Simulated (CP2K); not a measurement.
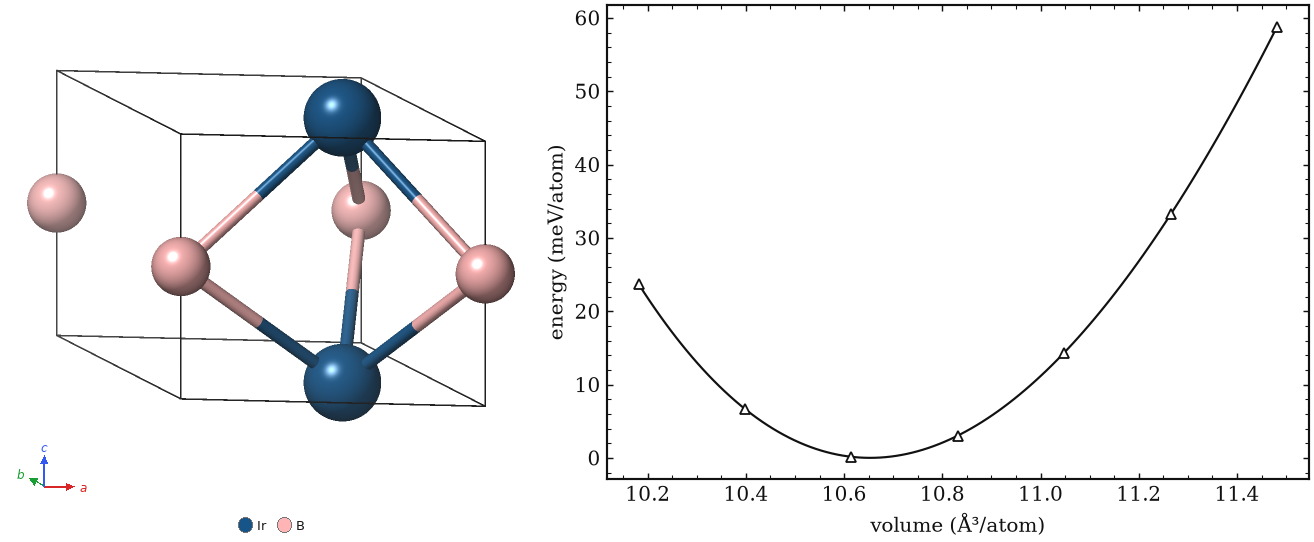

The picture above shows the energy against volume for BIr, space group P-6m2 (No. 187). The conventional cell is drawn beside the plot.

Starting cell:
```yaml
crystal:
  lattice:
    - [3.04211, 0.00000, 0.00000]
    - [-1.52105, 2.63454, 0.00000]
    - [0.00000, 0.00000, 2.70297]
  atoms:
    - { symbol: Ir, position: [0.66667, 0.33333, 0.00000] }
    - { symbol: B, position: [0.00000, 0.00000, 0.50000] }
```

Calculation (CP2K 2026.2): DFT in Gaussian orbitals with a plane-wave density, no spin polarisation; energies at scaled volumes of the given cell, shape and fractions fixed, counted from the fit's minimum, third-order Birch-Murnaghan fit. Level: PBEsol.

```
         setting                                                                                                                        value
          k mesh                                                                                                                     10×10×10
     occupations                                                                                                                  Fermi–Dirac
  smearing width                                                                                                                      0.05 eV
      potentials                                                                                                  GTH PBE with UZH TZVP basis
  density cutoff                                                                                                                      6123 eV
program settings  ngrids 4, basis sets Ir TZVP-MOLOPT-PBE-GTH-q17, basis sets B TZVP-MOLOPT-PBE-GTH-q3, cutoff ry 450 Ry, rel cutoff ry 60 Ry
```

Question: How stiff is the solid, and where is its volume at rest?

Answer: A third-order Birch–Murnaghan fit gives V0 = 10.65 Å³/atom, B0 = 335 GPa and B′ = 4.5.

Keep in mind: shape and atomic fractions are frozen while scaling, which makes layered, chain and framework solids too stiff.

Timing: the PBEsol equation of state behind this (2 atoms in its input) needed 12 min of wall time on one thread of Arm Neoverse V2. The host was shared with other jobs.
